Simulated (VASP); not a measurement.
# TiS₂: the S K edge with and without a core hole

TiS₂ in the trigonal space group P3̄m1; a = 3.412 Å and c = 5.695 Å. The absorbing S atom has three Ti at 2.43 Å as nearest neighbours. VASP computed the S K edge with LDA in a repeated cell of 9 atoms, once without a core hole and once with a core hole whose electron stays in the empty bands. Lines are broadened by 1 eV, and all curves have the same mean over the range drawn.

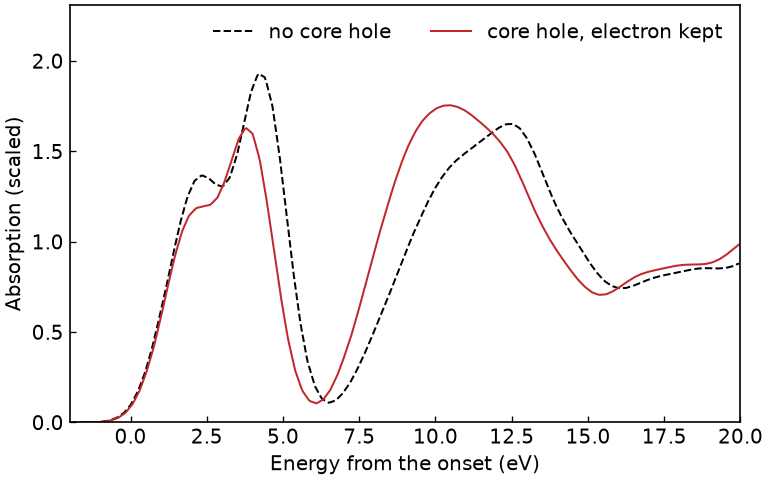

With the hole the first 5 eV of the scaled curve hold 14 % less weight than without it. A strong maximum goes from 4.2 to 3.8 eV after the onset and shrinks to 84 % of its height. The absolute energies of the program's axis mean little, so each curve starts at its own onset, where it first reaches 5 % of its greatest height. The holes repeat every 5.9 Å, close enough that they may act on each other.

Measured cost of the runs behind these results (VASP, LDA, TiS2, 9 atoms, k-mesh 4×4×4, cutoff 400 eV), all on 8 MPI ranks of Intel Xeon 6975P-C (Granite Rapids), shared host:

| run | wall time |
| --- | --- |
| SCF and core-level spectrum, with a core hole | 29 s |
| SCF and core-level spectrum | 26 s |
